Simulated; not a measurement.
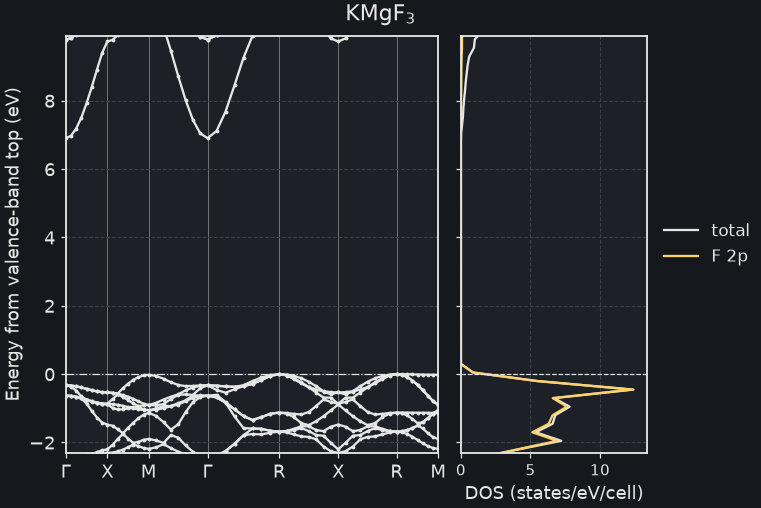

Band structure and density of states. Energies are counted from the top of the valence band. The path runs straight from each named point to the next. The partial curves are projected on Löwdin-orthogonalised atomic shells.

Q: Which Bravais lattice do the labels of the path belong to?

A: A simple cubic lattice: the path Γ–X–M–Γ–R–X–R–M runs through the special points of its Brillouin zone.

Calculation on KMgF₃, space group Pm-3m, 5 atoms in the cell.

Level of theory: DFT with LDA, PAW plane waves, no spin polarisation, 7×7×7 k mesh, 420 eV cutoff, cold smearing of 0.017 eV.

Q: Metal, semiconductor or insulator, and what is the gap?

A: The bands leave a gap. The gap along this path is 6.90 eV and indirect, from the valence-band top at R to the conduction-band bottom at Γ; the smallest direct gap is 7.23 eV, at Γ.

Q: How many bands meet at the valence-band top?

A: Three bands meet at the valence-band top at R: it is triply degenerate (spin aside).

Q: Where is the tallest peak in the window, and which states make it?

A: The tallest peak in the window is at −0.5 eV; by projected weight it is F 2p almost alone.

The cell is at −5 GPa in this functional.

The run behind this (5 atoms in its input) took 27 s of wall time on one thread (processor not recorded). Launch command: `dft run input.yaml --threads 1 --pin off --max-ram 2560MiB --backend cpu --events-out ev --progress --plain --runs-dir out`. The program was a development build.
